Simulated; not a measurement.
# V_N-V_Al in AlN (F-43m), charge +1

Wanted: the geometry of V_N-V_Al at charge +1 in AlN (F-43m), and the states that it brings. We take a cell of 54 host atoms with 1 N and 1 Al taken out.

Calculated with an electronic-structure code; plane-wave PAW DFT, r2SCAN; relaxation and single points of a defect supercell at fixed charge in a uniform background.

### 1. The starting structure

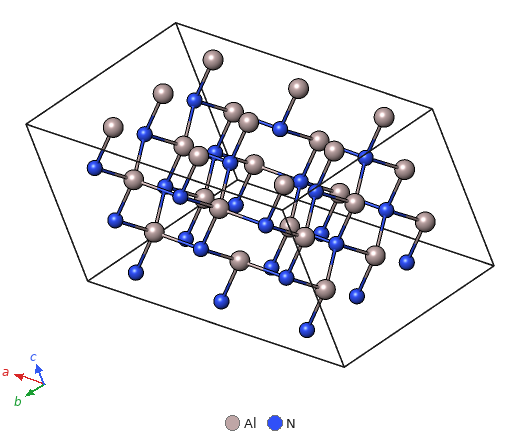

Start, viewed from a free direction; aluminium light grey, nitrogen blue.

The cell holds 52 atoms: 26 Al and 26 N. Its edges and angles: a = 9.269 Å, b = 9.269 Å, c = 9.269 Å, α = 60.0°, β = 60.0°, γ = 60.0°. It derives from AlN (space group F-43m). Nearest the centre at fractional (0.375, 0.375, 0.542): Al27 at 2.38 Å, Al31 at 2.38 Å, Al43 at 2.38 Å, N12 at 2.38 Å, N24 at 2.38 Å, N28 at 2.38 Å, N16 at 3.23 Å, N10 at 3.23 Å. The cell carries charge +1.

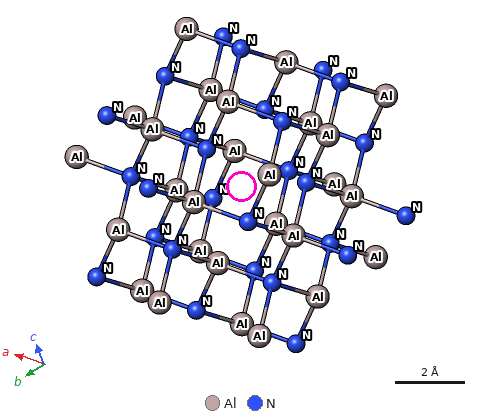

The atoms within 5 Å of the centre. A ring marks the centre wherever it is empty.

Coordinates:

```xyz
52
Lattice="0.0000 6.5542 6.5542 6.5542 0.0000 6.5542 6.5542 6.5542 0.0000" Properties=species:S:1:pos:R:3 pbc="T T T"
Al    0.0000    0.0000    0.0000
N     1.0924    1.0924    1.0924
Al    2.1847    2.1847    0.0000
N     3.2771    3.2771    1.0924
Al    4.3695    4.3695    0.0000
N     5.4618    5.4618    1.0924
Al    2.1847    0.0000    2.1847
N     3.2771    1.0924    3.2771
Al    4.3695    2.1847    2.1847
N     5.4618    3.2771    3.2771
Al    6.5542    4.3695    2.1847
N     7.6466    5.4618    3.2771
Al    4.3695    0.0000    4.3695
N     5.4618    1.0924    5.4618
Al    6.5542    2.1847    4.3695
N     7.6466    3.2771    5.4618
Al    8.7389    4.3695    4.3695
N     9.8313    5.4618    5.4618
Al    0.0000    2.1847    2.1847
N     1.0924    3.2771    3.2771
Al    2.1847    4.3695    2.1847
N     3.2771    5.4618    3.2771
Al    4.3695    6.5542    2.1847
N     5.4618    7.6466    3.2771
Al    2.1847    2.1847    4.3695
N     3.2771    3.2771    5.4618
Al    4.3695    4.3695    4.3695
N     7.6466    7.6466    5.4618
Al    4.3695    2.1847    6.5542
N     5.4618    3.2771    7.6466
Al    6.5542    4.3695    6.5542
N     7.6466    5.4618    7.6466
Al    8.7389    6.5542    6.5542
N     9.8313    7.6466    7.6466
Al    0.0000    4.3695    4.3695
N     1.0924    5.4618    5.4618
Al    2.1847    6.5542    4.3695
N     3.2771    7.6466    5.4618
Al    4.3695    8.7389    4.3695
N     5.4618    9.8313    5.4618
Al    2.1847    4.3695    6.5542
N     3.2771    5.4618    7.6466
Al    4.3695    6.5542    6.5542
N     5.4618    7.6466    7.6466
Al    6.5542    8.7389    6.5542
N     7.6466    9.8313    7.6466
Al    4.3695    4.3695    8.7389
N     5.4618    5.4618    9.8313
Al    6.5542    6.5542    8.7389
N     7.6466    7.6466    9.8313
Al    8.7389    8.7389    8.7389
N     9.8313    9.8313    9.8313
```

Screening for the image-charge correction: ε∞ = 4.64, ε0 = 8.51, computed on the host (DFPT, PBEsol, on the r2SCAN cell), and a cell off the functional's own equilibrium shifts the ionic part.

The cell's shortest repeat is 9.3 Å.

The total moment is held at 1 μB.

### 2. Relaxation, r2SCAN

Each atom starts 0.05 Å or so off its site in a random direction: a symmetric start keeps its symmetry, and would miss off-centre moves and Jahn–Teller distortions. Forces are taken at one point at (¼, ¼, ¼). The cell holds 1 electron fewer than the neutral one, with a uniform background that keeps it neutral on the whole. The electron count is odd, so at least one spin is unpaired; this run locks the moment at 1 μB.

File qp1_M1.relax/input.yaml:

```yaml
crystal:
  lattice:
    - [0.0, 6.55418986, 6.55418986]
    - [6.55418986, 0.0, 6.55418986]
    - [6.55418986, 6.55418986, 0.0]
  atoms:
    - { symbol: Al, position: [0.0, 0.0, 0.0] }
    - { symbol: "N", position: [0.08333333, 0.08333333, 0.08333333] }
    - { symbol: Al, position: [0.0, 0.0, 0.33333333] }
    - { symbol: "N", position: [0.08333333, 0.08333333, 0.41666667] }
    - { symbol: Al, position: [0.0, 0.0, 0.66666667] }
    - { symbol: "N", position: [0.08333333, 0.08333333, 0.75] }
    - { symbol: Al, position: [0.0, 0.33333333, 0.0] }
    - { symbol: "N", position: [0.08333333, 0.41666667, 0.08333333] }
    - { symbol: Al, position: [0.0, 0.33333333, 0.33333333] }
    - { symbol: "N", position: [0.08333333, 0.41666667, 0.41666667] }
    - { symbol: Al, position: [0.0, 0.33333333, 0.66666667] }
    - { symbol: "N", position: [0.08333333, 0.41666667, 0.75] }
    - { symbol: Al, position: [0.0, 0.66666667, 0.0] }
    - { symbol: "N", position: [0.08333333, 0.75, 0.08333333] }
    - { symbol: Al, position: [0.0, 0.66666667, 0.33333333] }
    - { symbol: "N", position: [0.08333333, 0.75, 0.41666667] }
    - { symbol: Al, position: [0.0, 0.66666667, 0.66666667] }
    - { symbol: "N", position: [0.08333333, 0.75, 0.75] }
    - { symbol: Al, position: [0.33333333, 0.0, 0.0] }
    - { symbol: "N", position: [0.41666667, 0.08333333, 0.08333333] }
    - { symbol: Al, position: [0.33333333, 0.0, 0.33333333] }
    - { symbol: "N", position: [0.41666667, 0.08333333, 0.41666667] }
    - { symbol: Al, position: [0.33333333, 0.0, 0.66666667] }
    - { symbol: "N", position: [0.41666667, 0.08333333, 0.75] }
    - { symbol: Al, position: [0.33333333, 0.33333333, 0.0] }
    - { symbol: "N", position: [0.41666667, 0.41666667, 0.08333333] }
    - { symbol: Al, position: [0.33333333, 0.33333333, 0.33333333] }
    - { symbol: "N", position: [0.41666667, 0.41666667, 0.75] }
    - { symbol: Al, position: [0.33333333, 0.66666667, 0.0] }
    - { symbol: "N", position: [0.41666667, 0.75, 0.08333333] }
    - { symbol: Al, position: [0.33333333, 0.66666667, 0.33333333] }
    - { symbol: "N", position: [0.41666667, 0.75, 0.41666667] }
    - { symbol: Al, position: [0.33333333, 0.66666667, 0.66666667] }
    - { symbol: "N", position: [0.41666667, 0.75, 0.75] }
    - { symbol: Al, position: [0.66666667, 0.0, 0.0] }
    - { symbol: "N", position: [0.75, 0.08333333, 0.08333333] }
    - { symbol: Al, position: [0.66666667, 0.0, 0.33333333] }
    - { symbol: "N", position: [0.75, 0.08333333, 0.41666667] }
    - { symbol: Al, position: [0.66666667, 0.0, 0.66666667] }
    - { symbol: "N", position: [0.75, 0.08333333, 0.75] }
    - { symbol: Al, position: [0.66666667, 0.33333333, 0.0] }
    - { symbol: "N", position: [0.75, 0.41666667, 0.08333333] }
    - { symbol: Al, position: [0.66666667, 0.33333333, 0.33333333] }
    - { symbol: "N", position: [0.75, 0.41666667, 0.41666667] }
    - { symbol: Al, position: [0.66666667, 0.33333333, 0.66666667] }
    - { symbol: "N", position: [0.75, 0.41666667, 0.75] }
    - { symbol: Al, position: [0.66666667, 0.66666667, 0.0] }
    - { symbol: "N", position: [0.75, 0.75, 0.08333333] }
    - { symbol: Al, position: [0.66666667, 0.66666667, 0.33333333] }
    - { symbol: "N", position: [0.75, 0.75, 0.41666667] }
    - { symbol: Al, position: [0.66666667, 0.66666667, 0.66666667] }
    - { symbol: "N", position: [0.75, 0.75, 0.75] }
  host:
    repeats: [3, 3, 3]
    atoms:
      - { symbol: Al, position: [0.0, 0.0, 0.0] }
      - { symbol: "N", position: [0.25, 0.25, 0.25] }
total_charge: 1
basis:
  ecutwfc: 500
  xc_grid: 2
hamiltonian:
  xc: r2scan
  pseudopotentials: { kind: paw, paw: { folder: soft_1 } }
kpoints:
  mp_grid: { grid: [1, 1, 1], shift: [0.25, 0.25, 0.25] }
magnetization:
  spin_polarized: true
  initial_magnetization: 1
  spin_locking: { lock_magnetization: hard }
scf:
  occupations: { method: fixed }
  max_iter: 80
output:
  forces: true
  charged_corrections:
    epsilon: 4.64
    static_epsilon: 8.51
    defect_position: [0.375, 0.375, 0.541667]
relax:
  f_tol: 0.02
  max_steps: 80
  random_displacement: { amplitude: 0.05, seed: 3566 }
checkpoint:
  write: "../qp1_M1.relax.run"
  compress: false
  write_wavefunctions: true
  write_every: 100000
```

On the command line:

```console
$ dft run input.yaml --threads 4 --pin off --max-ram 7536MiB --backend cpu --events-out ev --progress --plain --runs-dir out
```

Numbers of over 12 decimals in the logs are rounded to 6 here.

The program printed:

```text
[... repeated set-up lines and file paths are left out, and long positions are rounded to six places ...]
Warning: This run holds its total moment fixed (magnetization.spin_locking.lock_magnetization: hard) and mixes its density by anderson or broyden (scf.mixing.algorithm, typed or taken by auto). [...]
Engine: dft, aarch64-unknown-linux-gnu
Pseudopotentials: kind: paw
Pseudopotential: Al, paw, valence charge 3, recommended cutoff 500 eV (meta_gga), soft_1/Al.paw
Pseudopotential: N, paw, valence charge 5, recommended cutoff 500 eV (meta_gga), soft_1/N.paw
Functional definition: r2SCAN
  parameter k0 = 0.174
  parameter k1 = 0.065
  parameter a1 = 4.9479
  exchange = r2scan_x(k0 = k0, k1 = k1, a1 = a1)
  correlation = r2scan_c
Crystal: 52 atoms, lattice volume = 563.102 Å³
Basis set: ecut = 500 eV, 14331 PW (Γ), exchange–correlation on 144×144×144 points (8 copies of the dense FFT grid, shifted against one another)
Bands: 156, of which v1, the nominal top of the filled ones, is band 104 counted from 1 (103 counted from 0)
Symmetry: 1 space group operations
k-points: 1
Non-local potential: Al, projectors of the file, l = 0: 2, l = 1: 2, l = 2: 1
Non-local potential: N, projectors of the file, l = 0: 2, l = 1: 2, l = 2: 1
PAW form: soft (Blöchl's): semilocal exchange-correlation on the pseudo side does not see the compensation charge
PAW frozen core: Al, regenerated for the run's functional (the file was generated under x = pbe(κ = 0.804, μ = 0.219515), c = pbe(β = 0.066725))
PAW frozen core: N, regenerated for the run's functional (the file was generated under x = pbe(κ = 0.804, μ = 0.219515), c = pbe(β = 0.066725))
PAW one-centre angular grid: Al, 302 points (default); XC on 160 Gauss nodes
PAW one-centre angular grid: N, 302 points (default); XC on 160 Gauss nodes
Initial density: superposition of atomic densities (chi_scale 0.1, normalization cell, long waves kept (reshape's long-wave potential 0.15 eV rms))
Starting moments: Σ|m| = 1 μB on 52 of 52 sites
Initial wavefunctions: pseudopotential atomic-orbital guess
Functional: x = r2scan, c = r2scan; τ floored in thin density (d = 2e-4 eV/Å³)
SCF iter   1: F=—  HF=-24165.700592 eV  |F-HF|=—  |Δ(HF+E_count)|=         —  Δρ=6.99e-2 (↑6.97e-2 ↓6.99e-2)  dr2=1.44e2  dr2_τ=3.68e0  dr2_m=3.36e-1  M=1.000 μB ∫|m|=1.014 μB  β_m=1.20  ethr=3.10e-3  ⟨swp⟩=5.0  Hψ=1032  notcnv=0  defer=100
preconditioner: auto → Resta (q_TF=auto, 2.309 Å⁻¹)  ε∞=3.3  [insulator: Δε(μ)=0.183 eV  Ē_g=14.917 eV  n_scr=112 (ndim 8)  ℏωp=22.5 eV  f_vac=0.000  ε∞_Penn≈3.3]
spin=Collinear: Resta preconditioning applied to the charge; magnetization (m = ρ↑ − ρ↓) channel mixes plain (no charge-response kernel on spin).
SCF iter   2: F=—  HF=-24137.897590 eV  |F-HF|=—  |Δ(HF+E_count)|=    2.78e1  Δρ=3.70e-2 (↑3.70e-2 ↓3.61e-2)  dr2=3.73e1  dr2_τ=4.12e-1  dr2_m=7.46e-2  M=1.000 μB ∫|m|=1.665 μB  β_m=1.20  ethr=3.10e-3  ⟨swp⟩=3.0  Hψ=549  notcnv=0  defer=101  κ⁻¹=1.0e0(r=1)
SCF iter   3: F=—  HF=-24134.253069 eV  |F-HF|=—  |Δ(HF+E_count)|=    3.64e0  Δρ=2.40e-2 (↑2.40e-2 ↓2.07e-2)  dr2=1.13e1  dr2_τ=2.32e-1  dr2_m=1.86e-1  M=1.000 μB ∫|m|=2.624 μB  β_m=1.20  ethr=3.10e-3  ⟨swp⟩=2.5  Hψ=484  notcnv=0  defer=97  κ⁻¹=3.7e-1(r=2)
SCF iter   4: F=—  HF=-24134.450514 eV  |F-HF|=—  |Δ(HF+E_count)|=   1.97e-1  Δρ=1.56e-2 (↑1.56e-2 ↓1.45e-2)  dr2=3.41e0  dr2_τ=4.07e-2  dr2_m=3.82e-2  M=1.000 μB ∫|m|=3.069 μB  β_m=1.20  ethr=3.10e-3  ⟨swp⟩=2.0  Hψ=491  notcnv=0  defer=101  κ⁻¹=1.8e-2(r=3)
SCF iter   5: F=—  HF=-24134.714591 eV  |F-HF|=—  |Δ(HF+E_count)|=   2.64e-1  Δρ=9.18e-3 (↑8.07e-3 ↓9.18e-3)  dr2=9.82e-1  dr2_τ=1.31e-2  dr2_m=2.60e-2  M=1.000 μB ∫|m|=3.223 μB  β_m=1.20  ethr=1.65e-3  ⟨swp⟩=2.5  Hψ=438  notcnv=0  defer=101  κ⁻¹=3.6e-3(r=4)
SCF iter   6: F=—  HF=-24134.759501 eV  |F-HF|=—  |Δ(HF+E_count)|=   4.49e-2  Δρ=4.70e-3 (↑4.59e-3 ↓4.70e-3)  dr2=3.86e-1  dr2_τ=3.89e-3  dr2_m=1.92e-3  M=1.000 μB ∫|m|=3.246 μB  β_m=1.20  ethr=4.75e-4  ⟨swp⟩=2.5  Hψ=437  notcnv=0  defer=101  κ⁻¹=2.0e-3(r=5)
SCF iter   7: F=—  HF=-24134.788356 eV  |F-HF|=—  |Δ(HF+E_count)|=   2.89e-2  Δρ=2.50e-3 (↑2.01e-3 ↓2.50e-3)  dr2=6.09e-2  dr2_τ=1.76e-3  dr2_m=7.45e-3  M=1.000 μB ∫|m|=3.235 μB  β_m=1.20  ethr=1.87e-4  ⟨swp⟩=2.0  Hψ=389  notcnv=0  defer=101  κ⁻¹=3.7e-4(r=6)
SCF iter   8: F=—  HF=-24134.816561 eV  |F-HF|=—  |Δ(HF+E_count)|=   2.82e-2  Δρ=1.03e-3 (↑8.32e-4 ↓1.03e-3)  dr2=9.88e-3  dr2_τ=2.28e-4  dr2_m=1.35e-3  M=1.000 μB ∫|m|=3.233 μB  β_m=1.20  ethr=2.94e-5  ⟨swp⟩=2.5  Hψ=400  notcnv=0  defer=101  κ⁻¹=1.2e-4(r=7)
SCF iter   9: F=—  HF=-24134.822733 eV  |F-HF|=—  |Δ(HF+E_count)|=   6.17e-3  Δρ=4.42e-4 (↑4.42e-4 ↓4.27e-4)  dr2=2.43e-3  dr2_τ=3.63e-5  dr2_m=2.24e-5  M=1.000 μB ∫|m|=3.226 μB  β_m=1.20  ethr=4.77e-6  ⟨swp⟩=2.5  Hψ=495  notcnv=0  defer=101  κ⁻¹=1.6e-5(r=8)
SCF iter  10: F=—  HF=-24134.823364 eV  |F-HF|=—  |Δ(HF+E_count)|=   6.31e-4  Δρ=2.19e-4 (↑2.19e-4 ↓2.16e-4)  dr2=7.30e-4  dr2_τ=8.27e-6  dr2_m=7.64e-6  M=1.000 μB ∫|m|=3.220 μB  β_m=1.20  ethr=1.17e-6  ⟨swp⟩=2.0  Hψ=387  notcnv=0  defer=101  κ⁻¹=9.5e-6(r=8)
[...]
relax step   5: F+E_penalty+E_count = -24137.36330097 eV  Δ(F+E_penalty+E_count) = -1.006e-2 eV  max|allowed force component| = 1.620e-2 eV/Å  Δτ_max = 0.0181 Å  (10 SCF iters, accepted)
NSCF: frozen V_eff on 1 k-points
the band table was solved once a step of the walk had ended and its energy, with any forces and stress, was formed, with the checks that follow a solve (1902 applications of the Hamiltonian). They found nothing against the state; [...]
iter 1 solved again at ethr=2.03e-11 eV; its pass at ethr=3.10e-3 eV (dr2=4.19e-8 eV) is discarded
SCF iter   1: F=—  HF=-24137.363301 eV  |F-HF|=—  |Δ(HF+E_count)|=         —  Δρ=1.81e-6 (↑1.64e-6 ↓1.81e-6)  dr2=4.19e-8  dr2_τ=4.60e-10  dr2_m=5.06e-10  M=1.000 μB ∫|m|=3.149 μB  β_m=1.20  ethr=2.03e-11  ⟨swp⟩=1.0  Hψ=870  notcnv=0
SCF iter   2: F=-24137.363301 eV  HF=-24137.363301 eV  |F-HF|=1.55e-8  |Δ(HF+E_count)|=   1.43e-8  Δρ=1.29e-6 (↑1.25e-6 ↓1.29e-6)  dr2=2.30e-8  dr2_τ=2.49e-10  dr2_m=3.67e-11  M=1.000 μB ∫|m|=3.149 μB  ethr=2.02e-11  ⟨swp⟩=3.0  Hψ=607  notcnv=0
SCF 6 converged in 2 iterations: F = -24137.363301 eV  dr2 = 2.30e-8
NSCF: frozen V_eff on 1 k-points
the band table was solved once a step of the walk had ended and its energy, with any forces and stress, was formed, with the checks that follow a solve (1274 applications of the Hamiltonian). They found nothing against the state; [...]
SCF converged after 2 iterations
Stability not checked: this state was not tested for a lower state beside it, because the mixer in use, unlike msr1, does not test its closes by its own steps (another_mixer; see scf.mixing.algorithm and scf.lower_state_search)
Magnetization: 1.0000 μB (104.0000 up, 103.0000 down)
Absolute magnetization: 3.1558 μB (∫|ρ↑−ρ↓|, with the PAW one-centre terms)
Spin contamination: 0.9618 ħ² per cell (⟨S²⟩ above its minimum at these occupations)
Per-site moments (μB) at R_I (Å): [(3.425950594505937e-5, 0.778759), (-0.00305389, 0.773222), (-0.00252525, 0.773222), [... 49 left out ...]
Free energy (F): -24137.363301 eV
Harris-Foulkes:  -24137.363301 eV  (|F-HF|=1.55e-8)
Internal energy: -24137.363301 eV  (E = F + TS)
E sigma→0 (E₀):  -24137.363301 eV
Fermi energy:    7.000028 (↑ 6.422730, ↓ 7.000028) eV
--- Per-component energies (eV) ---
  E_band       = 204.176773
  E_kinetic    = 4084.212256
  E_local      = -6030.284610  (includes V_loc(G=0)·N_el)
  E_nonlocal   = 1134.855604
  E_hartree    = 2267.521637
  E_xc         = -2488.140784
  E_vxc        = -3042.848026  (∫ρ·V_xc dr)
  E_paw        = -15729.261844  (= ΣΔE_a)
  E_vpaw       = -639.416772  (= ΣTr[D̂ρ^β])
  E_aug_tail   = -0.000197  (compensation charges beyond the density's cutoff)
  E_vtau       = 162.615414  (kinetic-family band-sum trace: ∫τ·v_τ [+ j·A + Jᵃ·Aᵃ] dr)
  E_ewald      = -7373.933866
  E_core_change = -2.331495  (= ΣΔE_core)
  E_smearing   = -0.000000  (= −TS)
  E_closure    = -0.000000  (closes the sum)
  E_deformation_potential = 16.560976  (in the stress; not in F)
  Σ components = -24137.363301   (vs F -24137.363301, Δ=0.00e0)
--- Forces (eV/Å), atoms counted from 1 ---
  atom   1  Al     0.00011774     0.00080183    -0.00050765
  atom   2  N      0.00190834    -0.00313675    -0.00126854
  [... 9 atoms left out ...]
  atom  12  N      0.00960887    -0.00519497    -0.01085790
  [... 3 atoms left out ...]
  atom  16  N     -0.00455064     0.00325403    -0.00478390
  [... 7 atoms left out ...]
  atom  24  N      0.00474637    -0.00641235     0.00472689
  [... 2 atoms left out ...]
  atom  27  Al    -0.00608469    -0.00262669    -0.00383122
  atom  28  N      0.00325770    -0.00198746     0.00232338
  [... 2 atoms left out ...]
  atom  31  Al    -0.00577178    -0.00005010     0.00113806
  [... 1 atom left out ...]
  atom  33  Al    -0.00035678    -0.00074104     0.00340969
  [... 5 atoms left out ...]
  atom  39  Al     0.00983203    -0.01079881    -0.01481516
  [... 3 atoms left out ...]
  atom  43  Al     0.00232332     0.00111839    -0.00776392
  [... 1 atom left out ...]
  atom  45  Al     0.00122828    -0.00034891    -0.00613872
  [... 7 atoms left out ...]
  max |Σ_I F_I| component: 1.10e-2 eV/Å
--- Charged-cell corrections in eV (Makov–Payne, q = +1.000 e, ε = 8.510) ---
  F (periodic)     = -24137.363301  (uncorrected; the corrections below are reported, never added to it)
  E_corr1          = +0.295917  (monopole, q²α_M/2εL)
  F Makov-Payne    = -24137.067384  (F + E_corr1; no measured alignment; for a localised charge, not one spread in a band: unchecked)
  no potential alignment in this run, which stands beside a crystal: run the host's input off dft write-host-input, and read the two finished runs by dft place-levels (neither reads a slab, a wire or a sheet, whose cell leaves a vacuum)
--- Band table (eV) ---
  k-point 0 ↑: bands = ["-9.3862", "-8.6916", "-8.3585", "-8.2846", [... 148 left out ...] "17.5390", "17.5481", "17.5866", "17.9386"]
  k-point 0 ↓: bands = ["-9.3494", "-8.6573", "-8.3645", "-8.2549", [... 148 left out ...] "17.5638", "17.5965", "17.6400", "17.9754"]
--- Relaxed structure (5 steps of the walk, 4 accepted, 0 SCFs on fresh bases) ---
  F+E_penalty+E_count = -24137.36330097 eV   max|allowed force component| = 1.620e-2 eV/Å
  atoms:
    - { symbol: Al, position: [-0.000721, 0.000202, -5.127393189278186e-5] }
    - { symbol: N, position: [0.082238, 0.083180, 0.085284] }
    [... 9 atoms left out ...]
    - { symbol: N, position: [0.058332, 0.425558, 0.758421] }
    [... 3 atoms left out ...]
    - { symbol: N, position: [0.083156, 0.749630, 0.417189] }
    [... 7 atoms left out ...]
    - { symbol: N, position: [0.425215, 0.057324, 0.759236] }
    [... 2 atoms left out ...]
    - { symbol: Al, position: [0.325752, 0.326719, 0.327532] }
    - { symbol: N, position: [0.426553, 0.427174, 0.760815] }
    [... 2 atoms left out ...]
    - { symbol: Al, position: [0.326041, 0.686424, 0.327080] }
    [... 1 atom left out ...]
    - { symbol: Al, position: [0.329600, 0.669596, 0.667419] }
    [... 5 atoms left out ...]
    - { symbol: Al, position: [0.667158, 0.001419, 0.667278] }
    [... 3 atoms left out ...]
    - { symbol: Al, position: [0.685833, 0.327192, 0.326547] }
    [... 1 atom left out ...]
    - { symbol: Al, position: [0.669008, 0.330510, 0.667200] }
    [... 7 atoms left out ...]
```

Wall time 3 min (4 threads of Arm Neoverse N1, shared host); peak memory 1.7 GiB; 12 min of CPU time.

(Continued in part 2 of 2.)

[Logs are printed without paths, hosts, clocks, repeated set-up lines and the standing remarks that a program may print on its own settings, such as how far it seeks lower states.]

[Hosts, paths, dates, database ids (printed as entryN), source tags and the programs' standing remarks are cut or masked in the printed files.]

[A defect's name tells the site on which it was built; relaxed atoms can leave that site.]

[For some hosts the program warned that the k-mesh of the response run may be too coarse for force constants and the static dielectric constant; such warnings are not shown here.]
